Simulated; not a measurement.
Single-point calculation of Cu

- system: Cu (Cmme, 6 atoms in the cell)
- method: DFT r2SCAN, scalar-relativistic, plane waves, PAW, no spin polarisation

The structure derives from a Materials Project entry. It belongs to a series of runs on one base structure; here: the crystal opened by +1.00 A across the cut. Figures and captions count atoms from 1; the log counts them from 0 in places.

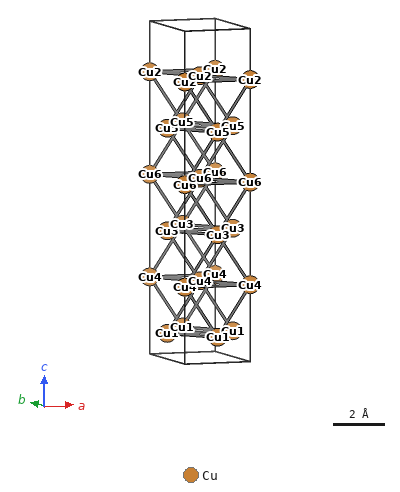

The structure as given in the input (ball-and-stick view of the cell 2 times as large as that of the calculation, set on its symmetry axes, seen slightly off an axis; atoms are numbered from 1 in the order of the input). An atom can appear more than once, as a periodic image.

### Key numbers

| quantity | value |
| --- | --- |
| outcome | converged |
| space group (tolerance 0.01 Å) | Cmme (67) |
| electrons treated | 114 |
| free energy | −39786.5844 eV |
| Fermi energy | 15.596 eV |
| gap on the k-point mesh | none (metallic) |
| pressure | −2.97 GPa |
| largest force (length of the vector) | 0.472 eV/Å |
| hardware | 2 threads of Intel Xeon @ 2.50GHz (Skylake/Cascade Lake), 32 GiB of memory available, shared host |
| wall time | 2.4 min (CPU time 4.7 min) |
| peak memory | 1.6 GiB |

### Input
```yaml
crystal:
  lattice:
    - [-1.44279332, -1.44279332, -1.37608145]
    - [-1.44279332, -1.44279332, 1.37608145]
    - [-9.3638667012, 9.3638667012, 0.0]
  atoms:
    - { symbol: Cu, position: [0.5, 0.5, 0.0770250585] }
    - { symbol: Cu, position: [0.0, 0.0, 0.8474297247] }
    - { symbol: Cu, position: [0.5, 0.5, 0.385186925] }
    - { symbol: Cu, position: [0.0, 0.0, 0.2311059918] }
    - { symbol: Cu, position: [0.5, 0.5, 0.6933487915] }
    - { symbol: Cu, position: [0.0, 0.0, 0.5392678582] }
basis:
  ecutwfc: 500
kpoints:
  mp_grid: { grid: [20, 20, 4] }
hamiltonian:
  xc: r2scan
scf:
  occupations: { method: gaussian, width: 0.15 }
output:
  forces: true
  stress: true
  eigenvalues: true
  write_density: true
  write_potential: true
  elf: true
  volumetric_format: npy
```

Command:
```bash
dft run input.yaml --threads 2 --pin off --max-ram 5120MiB --backend cpu --events-out ev --progress --plain --runs-dir out
```

### What the program printed
```
Engine: dft, x86_64-unknown-linux-gnu
Pseudopotentials: kind: paw
Pseudopotential: Cu, paw, valence charge 19, recommended cutoff 500 eV (meta_gga), Cu.paw
Functional definition: r2SCAN
  parameter k0 = 0.174
  parameter k1 = 0.065
  parameter a1 = 4.9479
  exchange = r2scan_x(k0 = k0, k1 = k1, a1 = a1)
  correlation = r2scan_c
Crystal: 6 atoms, lattice volume = 74.364 Å³
Basis set: ecut = 500 eV, 1911 PW (Γ), exchange–correlation on 72×72×400 points (64 copies of the dense FFT grid, shifted against one another)
Bands: 69, of which v1, the nominal top of the filled ones, is band 57 counted from 1 (56 counted from 0)
Symmetry: 8 space group operations
Space group: Cmme (ITA 67), of the structure as read, at distance tolerance 4.2e-5 Å
k-points: 333 of 1600
Non-local potential: Cu, projectors of the file, l = 0: 3, l = 1: 2, l = 2: 3, l = 3: 1
PAW form: soft (Blöchl's): semilocal exchange-correlation on the pseudo side does not see the compensation charge
PAW frozen core: Cu, regenerated for the run's functional (the file was generated under x = pbe(κ = 0.804, μ = 0.2195149727645171), c = pbe(β = 0.06672455060314922))
PAW one-centre angular grid: Cu, 590 points (default); XC on 160 Gauss nodes
Initial density: superposition of atomic densities (neutral atoms: chi_scale 0, normalization atom), corrected by the library's trained network
Initial wavefunctions: pseudopotential atomic-orbital guess
Functional: x = r2scan, c = r2scan; τ floored in thin density (d = 2e-4 eV/Å³)
SCF iter   1: F=—  HF=-39786.702749 eV  |F-HF|=—  |Δ(HF+E_count)|=         —  Δρ=3.94e-2  dr2=6.76e-1  dr2_τ=5.32e-3  ethr=1.77e-3  ⟨swp⟩=5.0  Hψ=72757  notcnv=0  defer=396
preconditioner: auto → LDOS  [metal: Δε(μ)=0.007 eV  Ē_g=11.093 eV  σ=0.150 eV  W_gap=0.02  n_scr=32 (ndim 8)  ℏωp=35.0 eV  f_vac=0.025  D(μ)=1.96/eV (n_scr^D=8)  β→1.0]
SCF iter   2: F=—  HF=-39787.688614 eV  |F-HF|=—  |Δ(HF+E_count)|=   9.86e-1  Δρ=1.04e-1  dr2=4.36e0  dr2_τ=2.36e-2  ethr=5.93e-4  ⟨swp⟩=2.9  Hψ=49380  notcnv=0  defer=1669  recentre
SCF iter   3: F=—  HF=-39786.600096 eV  |F-HF|=—  |Δ(HF+E_count)|=    1.09e0  Δρ=1.32e-2  dr2=7.99e-2  dr2_τ=6.09e-4  ethr=5.93e-4  ⟨swp⟩=2.6  Hψ=47785  notcnv=0  defer=1620
SCF iter   4: F=—  HF=-39786.585319 eV  |F-HF|=—  |Δ(HF+E_count)|=   1.48e-2  Δρ=3.28e-3  dr2=5.10e-3  dr2_τ=2.75e-5  ethr=7.01e-5  ⟨swp⟩=2.0  Hψ=33507  notcnv=0  defer=1602
SCF iter   5: F=—  HF=-39786.584317 eV  |F-HF|=—  |Δ(HF+E_count)|=   1.00e-3  Δρ=5.16e-4  dr2=2.18e-4  dr2_τ=2.74e-6  ethr=4.47e-6  ⟨swp⟩=2.0  Hψ=31444  notcnv=0  defer=1602
SCF iter   6: F=—  HF=-39786.584361 eV  |F-HF|=—  |Δ(HF+E_count)|=   4.42e-5  Δρ=2.37e-4  dr2=3.03e-5  dr2_τ=7.80e-7  ethr=1.91e-7  ⟨swp⟩=2.0  Hψ=30529  notcnv=0  defer=1602
SCF iter   7: F=—  HF=-39786.584419 eV  |F-HF|=—  |Δ(HF+E_count)|=   5.76e-5  Δρ=1.42e-4  dr2=9.04e-6  dr2_τ=1.20e-7  ethr=2.66e-8  ⟨swp⟩=2.0  Hψ=32468  notcnv=0  defer=1602
SCF iter   8: F=—  HF=-39786.584420 eV  |F-HF|=—  |Δ(HF+E_count)|=   1.33e-6  Δρ=7.56e-5  dr2=2.61e-6  dr2_τ=2.18e-8  ethr=7.93e-9  ⟨swp⟩=2.0  Hψ=32345  notcnv=0  defer=1602
SCF iter   9: F=-39786.584420 eV  HF=-39786.584420 eV  |F-HF|=5.17e-8  |Δ(HF+E_count)|=   5.92e-8  Δρ=1.26e-5  dr2=7.92e-8  dr2_τ=3.34e-9  ethr=8.77e-11  ⟨swp⟩=11.5  Hψ=176952  notcnv=0
SCF 1 converged in 9 iterations: F = -39786.584420 eV  dr2 = 7.92e-8
  greatest PAW one-centre occupation: 1.000 electrons in one spin orbital (limit 2), on the Cu atom at site 1 (counted from 0), in its partial waves of l = 0
```

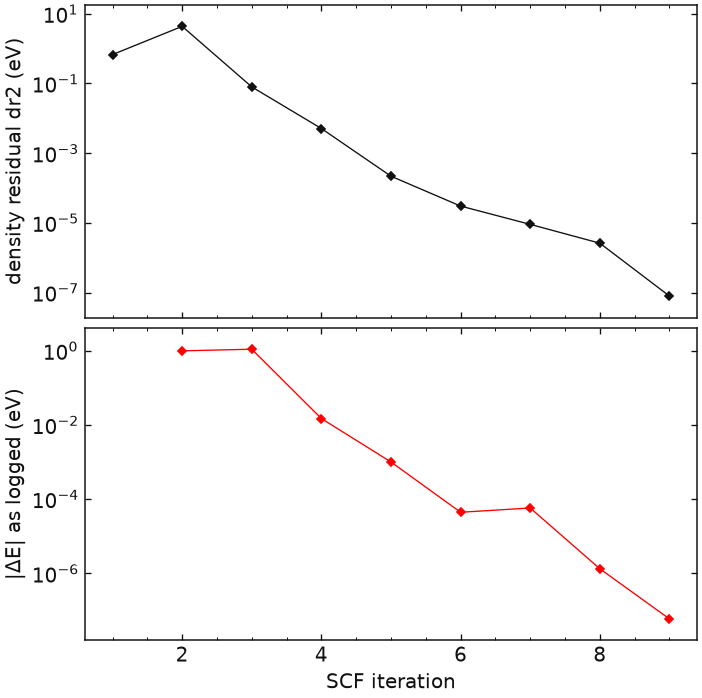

Convergence of the self-consistent field: density residual dr2 and size of the energy change against the SCF iteration. The residual comes down, with one marked jump up, by a factor of about 6, at step 2.

```
SCF converged after 9 iterations
Free energy (F): -39786.584420 eV
Harris-Foulkes:  -39786.584420 eV  (|F-HF|=5.17e-8)
Internal energy: -39786.563304 eV  (E = F + TS)
E sigma→0 (E₀):  -39786.573862 eV
Entropy (-TS):   -0.021116 eV (-3.519 meV/atom)
Fermi energy:    15.595566 eV
--- Per-component energies (eV) ---
  E_band       = -2425.910931
  E_kinetic    = 1798.082050
  E_local      = -27433.440909  (includes V_loc(G=0)·N_el)
  E_nonlocal   = 2378.129881
  E_hartree    = 12239.972713
  E_xc         = -500.889996
  E_vxc        = -745.132411  (∫ρ·V_xc dr)
  E_paw        = -10074.317131  (= ΣΔE_a)
  E_vpaw       = -2957.130078  (= ΣTr[D̂ρ^β])
  E_aug_tail   = 0.000924  (compensation charges beyond the density's cutoff)
  E_vtau       = 53.634730  (kinetic-family band-sum trace: ∫τ·v_τ [+ j·A + Jᵃ·Aᵃ] dr)
  E_ewald      = -18192.294188
  E_core_change = -1.806648  (= ΣΔE_core)
  E_smearing   = -0.021116  (= −TS)
  E_closure    = 0.000000  (closes the sum)
  Σ components = -39786.584420   (vs F -39786.584420, Δ=0.00e0)
--- Forces (eV/Å), atoms counted from 1 ---
  atom   1  Cu     0.33377589    -0.33377589     0.00000000
  atom   2  Cu    -0.33377589     0.33377589     0.00000000
  atom   3  Cu     0.01216484    -0.01216484     0.00000000
  atom   4  Cu     0.07012144    -0.07012144     0.00000000
  atom   5  Cu    -0.07012144     0.07012144     0.00000000
  atom   6  Cu    -0.01216484     0.01216484     0.00000000
  max |Σ_I F_I| component: 1.73e-18 eV/Å
--- Stress (GPa, compression-positive) ---
       -2.780557       1.891554       0.000000
        1.891554      -2.780557       0.000000
        0.000000       0.000000      -3.362617
  P = ⅓ Tr σ = -2.9746 GPa (-29.746 kbar)
--- Band table (eV; the first three rows and the last of 333) ---
  k-point 0: bands = ["-100.9321", "-100.9243", "-100.9129", "-100.9121", "-100.6373", "-100.6372", "-56.7978", "-56.7597", "-56.7244", "-56.7192", "-56.7098", "-56.6952", "-56.6932", "-56.6888", "-56.6850", "-56.6832", "-56.6778", "-56.6777", "-56.4351", "-56.4351", "-56.4297", "-56.4296", "-56.4218", "-56.4203", "5.8451", "6.6322", "7.4488", "9.1082", "9.6437", "10.2359", "11.7423", "11.8722", "12.0476", "12.1696", "12.2059", "12.2353", "12.2936", "12.3697", "12.4091", "12.4737", "12.4930", "12.5713", "12.7694", "13.1086", "13.1198", "13.1574", "13.1584", "13.2016", "13.3718", "13.3843", "13.4189", "13.4248", "13.4365", "13.4464", "13.6142", "13.7190", "13.7250", "13.9201", "14.1146", "14.4520", "17.5933", "22.6387", "23.9761", "30.4222", "31.2370", "35.1498", "35.6163", "36.0229", "36.7662"]
  k-point 1: bands = ["-100.9321", "-100.9243", "-100.9129", "-100.9121", "-100.6373", "-100.6372", "-56.7978", "-56.7597", "-56.7244", "-56.7192", "-56.7098", "-56.6952", "-56.6932", "-56.6888", "-56.6850", "-56.6832", "-56.6778", "-56.6777", "-56.4351", "-56.4351", "-56.4297", "-56.4296", "-56.4218", "-56.4203", "5.8623", "6.5516", "7.6051", "8.8450", "9.8464", "10.2013", "11.7426", "11.8711", "12.0499", "12.1698", "12.1917", "12.2317", "12.2966", "12.3635", "12.3759", "12.4051", "12.4750", "12.7643", "12.8733", "13.1076", "13.1259", "13.1619", "13.1692", "13.2088", "13.3725", "13.3863", "13.4189", "13.4248", "13.4365", "13.4464", "13.5969", "13.7190", "13.7250", "13.9385", "14.1065", "14.1396", "17.9066", "21.8135", "25.0618", "28.8233", "32.9265", "35.1719", "35.6498", "35.9200", "36.6069"]
  k-point 2: bands = ["-100.9321", "-100.9243", "-100.9129", "-100.9121", "-100.6373", "-100.6372", "-56.7978", "-56.7597", "-56.7244", "-56.7192", "-56.7098", "-56.6952", "-56.6932", "-56.6888", "-56.6850", "-56.6832", "-56.6778", "-56.6777", "-56.4351", "-56.4351", "-56.4297", "-56.4296", "-56.4218", "-56.4203", "5.8816", "6.4814", "7.7864", "8.6060", "10.0428", "10.1109", "11.7428", "11.8699", "12.0522", "12.1729", "12.1738", "12.2281", "12.3040", "12.3196", "12.3847", "12.3983", "12.4762", "12.7593", "13.0756", "13.1057", "13.1458", "13.1803", "13.1835", "13.3264", "13.3746", "13.4189", "13.4248", "13.4365", "13.4464", "13.5048", "13.5802", "13.5982", "13.7190", "13.7250", "13.9574", "14.0969", "18.2464", "21.2359", "26.3543", "27.3871", "34.7094", "35.1974", "35.4230", "35.6895", "35.8314"]
  k-point 332: bands = ["-100.9154", "-100.9087", "-100.8974", "-100.8970", "-100.6215", "-100.6214", "-56.8102", "-56.8006", "-56.7910", "-56.7863", "-56.7716", "-56.7698", "-56.7543", "-56.7393", "-56.7387", "-56.7313", "-56.7058", "-56.6864", "-56.5515", "-56.5513", "-56.4738", "-56.4736", "-56.4068", "-56.4059", "10.3319", "10.6459", "10.6604", "10.7175", "10.8637", "10.9111", "11.1931", "11.1996", "11.3693", "11.8189", "11.8425", "12.1446", "12.6582", "12.6767", "13.0560", "13.0607", "13.1195", "13.1422", "13.2084", "13.3285", "13.6661", "13.8563", "13.8775", "13.9323", "13.9778", "14.0193", "14.0726", "14.1189", "14.3078", "14.3098", "15.2820", "16.1141", "18.1260", "19.1033", "20.0650", "20.2745", "20.8554", "21.1427", "21.6121", "22.6610", "22.8488", "22.8848", "26.0105", "26.7704", "28.1709"]
```

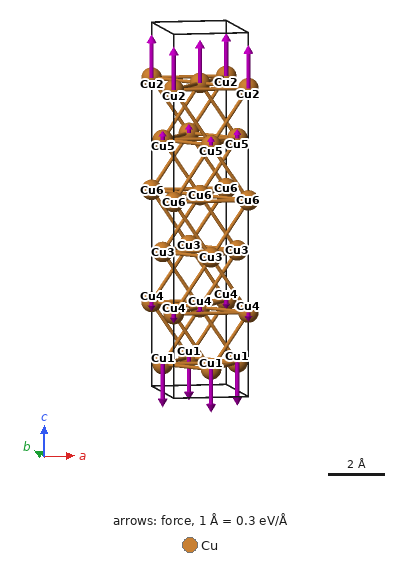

Forces on the atoms as pink arrows (ball-and-stick view of the cell 2 times as large as that of the calculation, set on its symmetry axes, seen slightly off an axis; atoms are numbered from 1 in the order of the input); the smallest are left out. The largest act on Cu1, Cu2 (0.47 eV/Å). The geometry is not a stationary point of this energy.

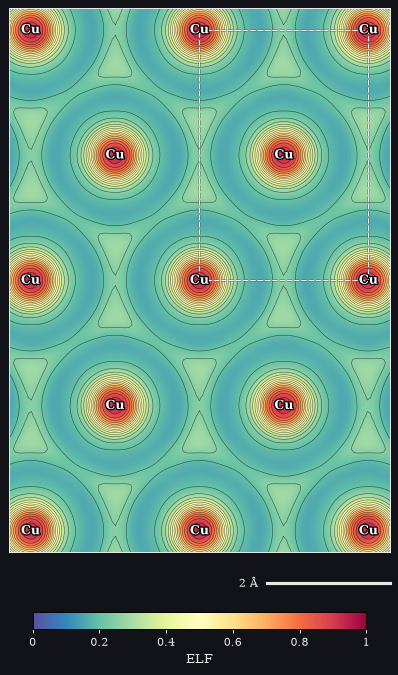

ELF on the (001) plane of the conventional cell. The section cuts through Cu sites. Cu–Cu (2.46 Å): the ELF is about 0.20 at the midpoint (no localised pair between them). Cu–Cu (2.75 Å): the ELF is about 0.25 at the midpoint; no localised pair between them. The strong features right at Cu lie inside the PAW spheres (semicore, d or f shells) and say nothing about bonding. The fields are those of the smooth PAW valence density.
